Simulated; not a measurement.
## CH$_{7}$FOSi: single-point calculation

System: CH$_{7}$FOSi.
Method: RKS PBE0-D4/def2-TZVPP.

The geometry is a transition state. The reaction was set up to form Si1–F7 and O2–H6 and to break Si1–O2 and H6–F7 (atoms counted from 1 in the order of the input); sticks are drawn by distance alone. The geometry comes from this level: PBE0-D4/def2-TZVP.

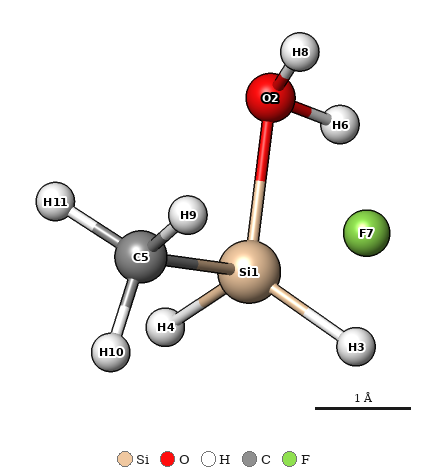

The structure (ball-and-stick view, seen at a tilt; atoms are numbered from 1 in the order of the input). Bond lengths as drawn: C–H 1.09 to 1.10 Å, C–Si 1.89 Å, H–O 0.96 to 1.08 Å, H–Si 1.48 Å and O–Si 1.85 Å.

### Input
```yaml
crystal:
  periodic: [false, false, false]
  atoms:
    - {symbol: Si, position_ang: [-0.234182, 0.249168, -0.572322]}
    - {symbol: O, position_ang: [0.930197, 1.011724, 0.650577]}
    - {symbol: H, position_ang: [0.349550, -0.435039, -1.752263]}
    - {symbol: H, position_ang: [-1.524648, 0.962191, -0.683344]}
    - {symbol: C, position_ang: [-0.646905, -1.211788, 0.551188]}
    - {symbol: H, position_ang: [1.148132, 1.691690, -0.164077]}
    - {symbol: F, position_ang: [0.584335, 1.859145, -1.317223]}
    - {symbol: H, position_ang: [1.645231, 0.463231, 0.985260]}
    - {symbol: H, position_ang: [0.216343, -1.853308, 0.758261]}
    - {symbol: H, position_ang: [-1.386956, -1.835821, 0.038345]}
    - {symbol: H, position_ang: [-1.080996, -0.901193, 1.505498]}
basis:
  gaussian: {orbitals: def2-TZVPP}
hamiltonian: {xc: pbe0, dispersion: d4}
output: {orbitals: {seedname: orbitals}}
```

Run on 4 threads of Arm Neoverse V1, 23 GiB of memory available, shared host.

Launch command:
```bash
dft run in.yaml --threads 4 --pin off --events-out ev --progress --plain --max-ram 9574MiB
```

### Output
```
Functional definition: PBE0
  name "PBE0"
  cite "Adamo & Barone, J. Chem. Phys. 110, 6158 (1999) doi:10.1063/1.478522"
  cite "Perdew, Burke & Ernzerhof, Phys. Rev. Lett. 77, 3865 (1996) doi:10.1103/PhysRevLett.77.3865"
  parent pbe
  parameter a = 0.25
  parameter kappa = 0.804
  parameter beta = 0.06672455060314922
  exchange = (1 - a)*pbe_x(kappa = kappa, mu = beta*pi^2/3) + a*exact_x
  correlation = pbe_c(beta = beta)
1191 factors; their error is unknown
mean field evaluation 1: about -13778.3013 eV, gradient 6.8e1 eV
mean field evaluation 2: about -13773.5810 eV, gradient 8.4e1 eV
mean field evaluation 4: about -13786.7177 eV, gradient 3.5e0 eV
mean field evaluation 8: about -13786.7442 eV, gradient 7.7e-2 eV
mean field evaluation 16: about -13786.7716 eV, gradient 3.7e-5 eV
mean field -13786.77158771 eV, -506.6545108390 hartree, gradient 3.7e-5 eV, S^2 0.000000; 0 other end points of the search recorded, 0 dependent functions left out
reference -13786.77161745 eV, -506.6545119317 hartree; 22, 22 occupied and 211, 211 virtual orbitals, 1191 factors
Total energy: -13786.91760714 eV, -506.6598769541 hartree
```

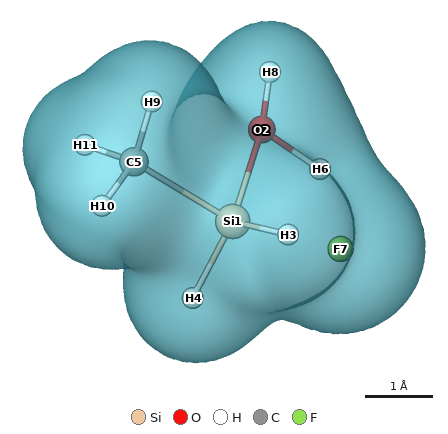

Isosurface of the total electron density at 0.05 e/Å³ (cyan), seen at a tilt. At this value the surface is in one piece. On the grid the lowest density along these lines, outside the cores, is 0.42 e/Å³ (Si···F, 1.95 Å), 0.57 e/Å³ (Si–O, 1.85 Å), 0.82 e/Å³ (C–Si, 1.89 Å) and 2.4 e/Å³ (O–H, 0.96 Å).

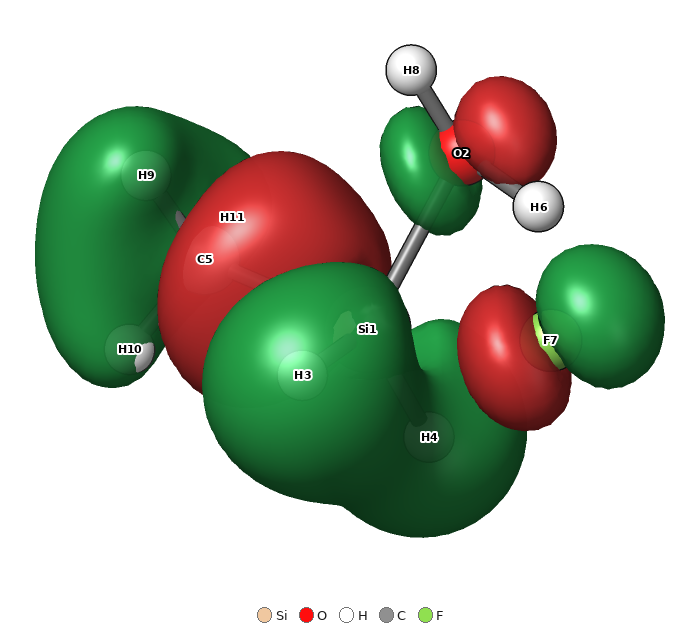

The HOMO at ±0.08 Å⁻³ᐟ² (green and red are the two phases), seen at a tilt. It lies mainly on C5 (35 %), Si1 (25 %), H3 (10 %) and F7 (10 %). Its energy is −8.03 eV.

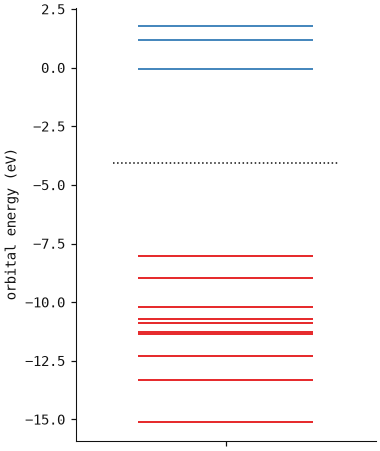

Orbital energies near the frontier; the dotted line parts filled from empty levels, and levels within 0.02 eV of each other stand side by side. Highest filled −8.03 eV, lowest empty −0.07 eV, 7.96 eV apart.

### Summary

- outcome: converged
- total energy: −13786.9176 eV
- mean-field energy: −13786.7716 eV
- dispersion energy: −0.1460 eV
- SCF solution under orbital rotations: stable
- HOMO: −8.03 eV
- LUMO: −0.07 eV
- wall time: 2.1 s (CPU time 7.7 s)
- peak memory: 0.48 GiB
